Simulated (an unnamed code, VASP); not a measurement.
# Cross-check of CaF2 (Fluorite) between VASP and the unnamed code

One calculation is typed for both programs; each brings its own data sets and cutoff. How far apart do they land? The cell comes out of the VASP series on this material, whose earlier steps may have relaxed, scaled or displaced it; both programs get it as it stands.

Program: the unnamed code. Level of theory: plane waves, with VASP 6.6.1 beside it; relaxation of cell and atoms at BLYP. Results are calculated unless marked as measured.

**1. Set-up**

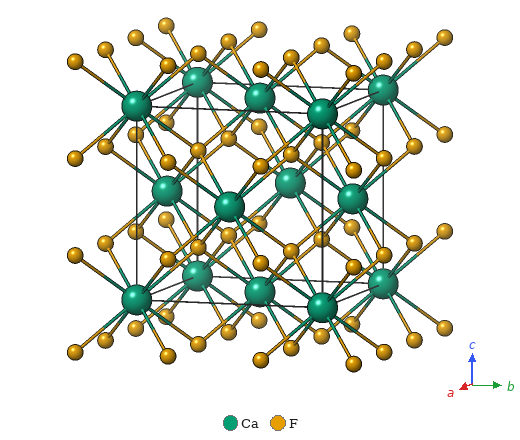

The starting structure, seen slightly off an axis (calcium teal, fluorine orange). This picture shows the conventional cell, with its axes. Some periodic images of atoms are drawn too.

**2. The unnamed code: relaxation of cell and atoms, BLYP**

The unnamed code runs on its default PAW (the set named soft_2) files.

The relaxed volume is the usual yardstick between codes: its relative difference is about their pressure difference at one cell divided by the bulk modulus.

File input.yaml:

```yaml
crystal:
  lattice:
    - [0.0, 2.7741301457, 2.7741301457]
    - [2.7741301457, 0.0, 2.7741301457]
    - [2.7741301457, 2.7741301457, 0.0]
  atoms:
    - { symbol: Ca, position: [0.0, 0.0, 0.0] }
    - { symbol: F, position: [0.75, 0.75, 0.75] }
    - { symbol: F, position: [0.25, 0.25, 0.25] }
hamiltonian:
  xc: blyp
  pseudopotentials: { kind: paw }
kpoints:
  mp_grid: { grid: [8, 8, 8] }
scf:
  occupations: { method: gaussian, width: 0.03 }
relax:
  f_tol: 0.01
  max_steps: 60
  cell: { stress_tol: 0.05 }
output:
  forces: true
  stress: true
```

The run is started by

```sh
$ dft run input.yaml --threads 4 --pin off --max-ram 9216MiB --backend cpu --events-out ev --progress --plain --runs-dir out
```

Numbers of over 12 decimals in the logs are rounded to 6 here.

The log of the run:

```text
Engine: dft, aarch64-unknown-linux-gnu
Pseudopotentials: kind: paw
Pseudopotential: Ca, paw, valence charge 10, recommended cutoff 420 eV (normal), Ca.paw
Pseudopotential: F, paw, valence charge 7, recommended cutoff 420 eV (normal), F.paw
Functional definition: BLYP
  parameter beta = 0.0042
  parameter a = 0.04918
  parameter b = 0.132
  parameter c = 0.2533
  parameter d = 0.349
  exchange = b88_x(beta = beta)
  correlation = lyp_c(a = a, b = b, c = c, d = d)
Crystal: 3 atoms, lattice volume = 42.698 Å³
Basis set: ecut = 420 eV, 869 PW (Γ), exchange–correlation on 54×54×54 points (8 copies of the dense FFT grid, shifted against one another)
Bands: 16, of which v1, the nominal top of the filled ones, is band 12 counted from 1 (11 counted from 0)
Symmetry: 48 space group operations
Space group: Fm-3m (ITA 225), of the structure as read, at distance tolerance 3.5e-5 Å
k-points: 29 of 512
Non-local potential: Ca, projectors of the file, l = 0: 3, l = 1: 2, l = 2: 2
Non-local potential: F, projectors of the file, l = 0: 2, l = 1: 2, l = 2: 1
PAW form: soft (Blöchl's): semilocal exchange-correlation on the pseudo side does not see the compensation charge
PAW frozen core: Ca, regenerated for the run's functional, and the local potential with it (the file was generated under x = pbe(κ = 0.804, μ = 0.219515), c = pbe(β = 0.066725))
PAW frozen core: F, regenerated for the run's functional, and the local potential with it (the file was generated under x = pbe(κ = 0.804, μ = 0.219515), c = pbe(β = 0.066725))
PAW one-centre angular grid: Ca, 110 points (default); XC on 64 Gauss nodes
PAW one-centre angular grid: F, 110 points (default); XC on 64 Gauss nodes
Initial density: superposition of atomic densities (neutral atoms: chi_scale 0, normalization atom), corrected by the library's trained network
Initial wavefunctions: pseudopotential atomic-orbital guess
Functional: x = b88, c = lyp
SCF iter   1: F=—  HF=-3450.924859 eV  |F-HF|=—  |Δ(HF+E_count)|=         —  Δρ=1.10e-2  dr2=2.28e-2  ethr=1.77e-3  ⟨swp⟩=6.8  Hψ=2858  notcnv=0
preconditioner: auto → none  [insulator: Δε(μ)=7.222 eV  Ē_g=18.232 eV  σ=0.030 eV  W_gap=1.00  n_scr=14 (ndim 8)  ℏωp=26.7 eV  f_vac=0.130  D(μ)=0.00/eV (n_scr^D=0)  ε∞_Penn≈3.1]
SCF iter   2: F=—  HF=-3450.921378 eV  |F-HF|=—  |Δ(HF+E_count)|=   3.48e-3  Δρ=5.42e-3  dr2=9.23e-3  ethr=9.51e-5  ⟨swp⟩=2.0  Hψ=1131  notcnv=0
SCF iter   3: F=—  HF=-3450.918779 eV  |F-HF|=—  |Δ(HF+E_count)|=   2.60e-3  Δρ=1.35e-3  dr2=1.88e-4  ethr=3.85e-5  ⟨swp⟩=2.0  Hψ=754  notcnv=0
SCF iter   4: F=—  HF=-3450.918745 eV  |F-HF|=—  |Δ(HF+E_count)|=   3.45e-5  Δρ=2.16e-4  dr2=1.29e-5  ethr=7.84e-7  ⟨swp⟩=2.4  Hψ=813  notcnv=0
SCF iter   5: F=—  HF=-3450.919174 eV  |F-HF|=—  |Δ(HF+E_count)|=   4.29e-4  Δρ=6.20e-5  dr2=9.44e-7  ethr=5.39e-8  ⟨swp⟩=2.0  Hψ=812  notcnv=0
SCF iter   6: F=-3450.919174 eV  HF=-3450.919174 eV  |F-HF|=9.40e-9  |Δ(HF+E_count)|=   1.60e-7  Δρ=1.06e-5  dr2=2.46e-8  ethr=4.17e-10  ⟨swp⟩=4.1  Hψ=1610  notcnv=0
SCF 1 converged in 6 iterations: F = -3450.919174 eV  dr2 = 2.46e-8
  greatest PAW one-centre occupation: 0.996 electrons in one spin orbital (limit 2), on the Ca atom at site 0 (counted from 0), in its partial waves of l = 0
relax step   1: F+E_penalty+E_count = -3450.91917352 eV  Δ(F+E_penalty+E_count) = +0.000e0 eV  max|allowed force component| = 2.313e-18 eV/Å  Δτ_max = 0.0000 Å  P = +0.065 GPa  Ω = 42.698 Å³  (6 SCF iters, dr2 threshold 1.00e-7 eV, accepted)
[...]
relax step   2: F+E_penalty+E_count = -3450.91904366 eV  Δ(F+E_penalty+E_count) = +1.299e-4 eV  max|allowed force component| = 2.660e-17 eV/Å  Δτ_max = 0.0000 Å  P = +0.001 GPa  Ω = 42.731 Å³  energy of the carried Pulay correction = -1.366e-4 eV  (4 SCF iters, dr2 threshold 1.06e-8 eV, accepted)
[...]
relax step   3: F+E_penalty+E_count = -3450.91909490 eV  Δ(F+E_penalty+E_count) = -5.125e-5 eV  max|allowed force component| = 2.583e-17 eV/Å  Δτ_max = 0.0000 Å  P = +0.007 GPa  Ω = 42.731 Å³  stress off target by 6.77e-3 GPa  SCF on the basis re-selected at this cell (its energy is not comparable with the rows above)  (6 SCF iters)
basis re-selected at this cell: Δ(F+E_penalty+E_count) = -5.125e-5 eV, ΔP = +0.006 GPa vs the last step (what re-selecting the basis moved, of the pressure what is left beyond the Pulay correction that the steps carried, after the strain that the cell walked since its last selection, with what the two solves' SCF thresholds leave and, on support functions, any second-order correction that the steps lacked; it is no m [...]
SCF converged after 6 iterations
Free energy (F): -3450.919095 eV
Harris-Foulkes:  -3450.919095 eV  (|F-HF|=6.23e-11)
Internal energy: -3450.919095 eV  (E = F + TS)
E sigma→0 (E₀):  -3450.919095 eV
Fermi energy:    6.594151 eV
--- Per-component energies (eV) ---
  E_band       = -193.172555
  E_kinetic    = 691.678655
  E_local      = -1830.327910  (includes V_loc(G=0)·N_el)
  E_nonlocal   = 212.193243
  E_hartree    = 652.672506
  E_xc         = -296.016298
  E_vxc        = -373.859674  (∫ρ·V_xc dr)
  E_paw        = -1273.558666  (= ΣΔE_a)
  E_vpaw       = -198.206021  (= ΣTr[D̂ρ^β])
  E_aug_tail   = 0.004105  (compensation charges beyond the density's cutoff)
  E_ewald      = -1607.588267
  E_core_change = 0.023537  (= ΣΔE_core)
  E_smearing   = -0.000000  (= −TS)
  E_closure    = 0.000000  (closes the sum)
  Σ components = -3450.919095   (vs F -3450.919095, Δ=0.00e0)
--- Forces (eV/Å), atoms counted from 1 ---
  atom   1  Ca     0.00000000     0.00000000    -0.00000000
  atom   2  F     -0.00000000    -0.00000000    -0.00000000
  atom   3  F      0.00000000     0.00000000     0.00000000
  max |Σ_I F_I| component: 5.78e-18 eV/Å
--- Stress (GPa, compression-positive) ---
        0.006768      -0.000000      -0.000000
       -0.000000       0.006768      -0.000000
       -0.000000       0.000000       0.006768
  P = ⅓ Tr σ = 0.0068 GPa (0.068 kbar)
--- Relaxed structure (2 steps of the walk, 2 accepted, 1 SCFs on fresh bases) ---
  F+E_penalty+E_count = -3450.91909490 eV   max|allowed force component| = 2.583e-17 eV/Å   (the final SCF, on the basis selected at the relaxed cell)
  cell:  # Å, volume = 42.7308 Å³
    - [0, 2.774833, 2.774833]
    - [2.774833, 0, 2.774833]
    - [2.774833, 2.774833, 0]
  atoms:
    - { symbol: Ca, position: [0, 0, 0] }
    - { symbol: F, position: [0.750000, 0.750000, 0.750000] }
    - { symbol: F, position: [0.25, 0.25, 0.25] }
```

Run time: 1.9 s. Hardware: 4 threads of Arm Neoverse V1, shared host; peak memory 0.3 GiB; 4.9 s of CPU time.

**3. VASP: relaxation of cell and atoms, BLYP**

The same cell, functional (in two slightly different forms), mesh and smearing now go to VASP, with its own data sets and cutoff.

Lines of VASP's logs that name or quote its potential files are left out.

File INCAR:

```
SYSTEM = CaF2
PREC = Accurate
ENCUT = 520
EDIFF = 1E-06
NELM = 100
ISMEAR = 0
SIGMA = 0.03
LREAL = .FALSE.
ALGO = Normal
GGA = B5
ALDAX = 1
AGGAX = 1
AGGAC = 1
ALDAC = 0
NBANDS = 18
LORBIT = 11
LWAVE = .FALSE.
LCHARG = .FALSE.
KPAR = 2
IBRION = 2
NSW = 50
ISIF = 3
EDIFFG = -0.01
```

File POSCAR:

```
CaF2
1.0
    0.0000000000      2.7741301457      2.7741301457
    2.7741301457      0.0000000000      2.7741301457
    2.7741301457      2.7741301457      0.0000000000
Ca F
1 2
Direct
    0.0000000000      0.0000000000      0.0000000000
    0.7500000000      0.7500000000      0.7500000000
    0.2500000000      0.2500000000      0.2500000000
```

File KPOINTS:

```
Automatic mesh
0
Gamma
8 8 8
0 0 0
```

The projector-augmented-wave data sets are Ca_sv and F (PBE family, release 64).

The run is started by

```sh
$ mpirun -np 2 vasp_std
```

The log of the run:

```text
[banner, memory and clock lines left out]
running    2 mpi-ranks, on    1 nodes
 distrk:  each k-point on    1 cores,    2 groups
 distr:  one band on    1 cores,    1 groups

 POSCAR found type information on POSCAR CaF
 POSCAR found :  2 types and       3 ions
|                                                                             |
|               ----> ADVICE to this user running VASP <----                  |
|                                                                             |
|     You enforced a specific xc type in the INCAR file but a different       |
|     [... a line on the potential file left out ...]
|     I HOPE YOU KNOW WHAT YOU ARE DOING!                                     |
|                                                                             |

 LDA part: xc-table for (Slater(with rela. corr.)+VWN5), standard interpolation
 POSCAR, INCAR and KPOINTS ok, starting setup
 FFT: planning ... GRIDC
 FFT: planning ... GRID_SOFT
 FFT: planning ... GRID
 WAVECAR not read
 entering main loop
       N       E                     dE             d eps       ncg     rms          rms(c)
DAV:   1     0.209883195644E+03    0.20988E+03   -0.13706E+04  1044   0.135E+03
DAV:   2    -0.770392495323E+01   -0.21759E+03   -0.21150E+03  1268   0.352E+02
DAV:   3    -0.182772893289E+02   -0.10573E+02   -0.10535E+02  1176   0.827E+01
DAV:   4    -0.186438612991E+02   -0.36657E+00   -0.36615E+00  1716   0.122E+01
DAV:   5    -0.186465965912E+02   -0.27353E-02   -0.27352E-02  1164   0.116E+00    0.853E+00
DAV:   6    -0.170468267076E+02    0.15998E+01   -0.74553E+00  1066   0.182E+01    0.312E+00
DAV:   7    -0.170240248331E+02    0.22802E-01   -0.17157E-01  1242   0.381E+00    0.171E+00
DAV:   8    -0.170118314355E+02    0.12193E-01   -0.36647E-02  1142   0.207E+00    0.174E-01
DAV:   9    -0.170127433183E+02   -0.91188E-03   -0.54657E-03  1496   0.493E-01    0.121E-01
DAV:  10    -0.170128834693E+02   -0.14015E-03   -0.61822E-04  1106   0.224E-01    0.153E-02
DAV:  11    -0.170128873811E+02   -0.39118E-05   -0.31304E-05  1456   0.535E-02    0.101E-02
DAV:  12    -0.170128862756E+02    0.11055E-05   -0.83954E-06  1442   0.280E-02    0.372E-03
DAV:  13    -0.170128861965E+02    0.79109E-07   -0.12652E-06   810   0.112E-02
   1 F= -.17012886E+02 E0= -.17012886E+02  d E =-.170129E+02
 curvature:   0.00 expect dE= 0.000E+00 dE for cont linesearch  0.000E+00
 trial: gam= 0.00000 g(F)=  0.642E-47 g(S)=  0.203E-03 ort = 0.000E+00 (trialstep = 0.100E+01)
 search vector abs. value=  0.203E-03
 bond charge predicted
       N       E                     dE             d eps       ncg     rms          rms(c)
DAV:   1    -0.170152333094E+02   -0.23470E-02   -0.49478E-02  1204   0.209E+00    0.365E-01
DAV:   2    -0.170131790816E+02    0.20542E-02   -0.97479E-03  1106   0.749E-01    0.913E-02
DAV:   3    -0.170129872702E+02    0.19181E-03   -0.38931E-04  1502   0.229E-01    0.392E-02
DAV:   4    -0.170129574631E+02    0.29807E-04   -0.20078E-04  1602   0.105E-01    0.133E-02
DAV:   5    -0.170129579896E+02   -0.52651E-06   -0.31584E-06  1142   0.165E-02
   2 F= -.17012958E+02 E0= -.17012958E+02  d E =-.717931E-04
 trial-energy change:   -0.000072  1 .order   -0.000103   -0.000203   -0.000002
 step:   1.0118(harm=  1.0118)  dis= 0.00000  next Energy=   -17.012989 (dE=-0.103E-03)
 reached required accuracy - stopping structural energy minimisation
```

OUTCAR, selected parts (step 3):

```text
ion  position               nearest neighbor table
   1  0.000  0.000  0.000-   2 2.40   3 2.40   2 2.40   2 2.40   2 2.40   3 2.40   3 2.40   3 2.40

  LATTYP: Found a face centered cubic cell.
 ALAT       =     5.5482602914

 Subroutine GETGRP returns: Found 48 space group operations
 (whereof 48 operations were pure point group operations)

The static configuration has the point symmetry O_h .

 Found     29 irreducible k-points:

   k-points           NKPTS =     29   k-points in BZ     NKDIM =     29   number of bands    NBANDS=     18

   dimension x,y,z NGX =    30 NGY =   30 NGZ =   30
   dimension x,y,z NGXF=    60 NGYF=   60 NGZF=   60

   ENCUT  =  520.0 eV  38.22 Ry    6.18 a.u.   7.29  7.29  7.29*2*pi/ulx,y,z

   NELECT =      24.0000    total number of electrons

 k-points in reciprocal lattice and weights: Automatic mesh
   0.00000000  0.00000000  0.00000000       0.002
   0.12500000  0.00000000  0.00000000       0.016
   0.25000000  0.00000000  0.00000000       0.016
   0.37500000  0.00000000  0.00000000       0.016
   0.50000000  0.00000000  0.00000000       0.008
   0.12500000  0.12500000  0.00000000       0.012
   0.25000000  0.12500000  0.00000000       0.047
   0.37500000  0.12500000  0.00000000       0.047
   0.50000000  0.12500000  0.00000000       0.047
[...]
-0.37500000  0.50000000  0.12500000       0.023
  -0.25000000  0.50000000  0.25000000       0.012

 average (electrostatic) potential at core
       1 -46.2031       2 -76.9343       3 -76.9343

 E-fermi :  -0.7893

 k-point     1 :       0.0000    0.0000    0.0000
  band No.  band energies     occupation
    ...
      8      -3.0154      2.00000
      9      -3.0154      2.00000
     10      -1.3152      2.00000
     11      -1.3152      2.00000
     12      -1.3152      2.00000
     13       6.0261      0.00000
     14       7.8886      0.00000
     15       7.8886      0.00000
     16       9.7545      0.00000
     17       9.7545      0.00000
    ...

 k-point     2 :       0.1250    0.0000    0.0000
  band No.  band energies     occupation
    ...
      8      -2.9512      2.00000
      9      -2.9026      2.00000
     10      -1.4831      2.00000
     11      -1.3812      2.00000
     12      -1.3812      2.00000
     13       6.4129      0.00000
     14       7.9158      0.00000
     15       7.9158      0.00000
     16       9.6173      0.00000
     17       9.7197      0.00000
    ...

 k-point     3 :       0.2500    0.0000    0.0000
  band No.  band energies     occupation
    ...
      8      -2.7817      2.00000
      9      -2.6351      2.00000
     10      -1.8369      2.00000
     11      -1.5508      2.00000
     12      -1.5508      2.00000
     13       7.3007      0.00000
     14       7.9816      0.00000
     15       7.9816      0.00000
     16       9.4032      0.00000
     17       9.6366      0.00000
    ...

  Total        0.0007580      0.0007580      0.0007580      0.0000000     -0.0000000      0.0000000
  in kB        0.0283533      0.0283533      0.0283533      0.0000000     -0.0000000      0.0000000
  external PRESSURE =       0.0283533 kB  Pullay stress =       0.0000000 kB

  energy-cutoff  :      520.00
  volume of cell :       42.83
      direct lattice vectors                 reciprocal lattice vectors
     0.000000000  2.777023610  2.777023610    -0.180048883  0.180048883  0.180048883
     2.777023610  0.000000000  2.777023610     0.180048883 -0.180048883  0.180048883
     2.777023610  2.777023610  0.000000000     0.180048883  0.180048883 -0.180048883

 POSITION                                       TOTAL-FORCE (eV/Angst)
 -----------------------------------------------------------------------------------
      2.77702      0.00000      2.77702        -0.000000      0.000000     -0.000000
      4.16554      4.16554      4.16554         0.000000      0.000000      0.000000
      1.38851      1.38851      1.38851        -0.000000     -0.000000     -0.000000
 -----------------------------------------------------------------------------------
    total drift:                                0.000000     -0.000000      0.000000

  FREE ENERGIE OF THE ION-ELECTRON SYSTEM (eV)
  ---------------------------------------------------
  free  energy   TOTEN  =       -17.0129579896 eV

  energy  without entropy=      -17.0129579896  energy(sigma->0) =      -17.01295799

 reached required accuracy - stopping structural energy minimisation

 total charge
# of ion       s       p       d       tot
------------------------------------------
    1        2.016   5.859   0.195   8.070
    2        1.724   4.381   0.000   6.105
    3        1.724   4.381   0.000   6.105
--------------------------------------------------
tot          5.464  14.620   0.195  20.279

[... 3 further parts left out ...]
```

**4. Differences**

Known differences besides the PAW data sets themselves: both relaxations stop at a tolerance, which leaves soft axes loose, and VASP keeps its plane-wave basis; the cutoff is 420 eV in the unnamed code and 520 eV in VASP; the unnamed code makes its cores anew for this functional, VASP keeps those of its PBE data sets; VASP leaves aspherical gradient terms in its spheres out (LASPH is not set), the unnamed code keeps them; VASP's log shows a relativistic correction to its local exchange, the unnamed code's none; the unnamed code adds a Pulay correction to the stress that steers its cell, VASP none. Total energies have different zeros and are not compared.

Both answers:

| quantity | unnamed code | VASP | difference |
| --- | --- | --- | --- |
| volume (Å³) | 42.73 | 42.83 | -0.24 % |
| edge a after relaxation, in the typed setting (Å) | 3.924 | 3.927 | -0.08 % |

The walks stopped with 0.01 GPa left in the unnamed code and 0.00 GPa in VASP; each walk ends within a tolerance, so the volume difference is uncertain by about these residues over the bulk modulus, most in soft cells.

**5. Summary of results**

```
difference in volume (relaxation of cell and atoms, BLYP) : -0.24 %
```

In words: The difference in volume is -0.24 % (relaxation of cell and atoms, BLYP), within the 1.2 % picked in this series as the mark of a large difference, as far as the stopping tolerances let one tell. Differences of this kind measure data sets and numerical settings, not the functional's error against experiment.

[Lines on the potential files, build, host, timing and source positions are cut from VASP's logs without a mark.]

[Logs are printed without paths, hosts, clocks, repeated set-up lines and the standing remarks that a program may print on its own settings, such as how far it seeks lower states.]

[Hosts, paths, dates, database ids (printed as entryN), source tags and the programs' standing remarks are cut or masked in the printed files.]
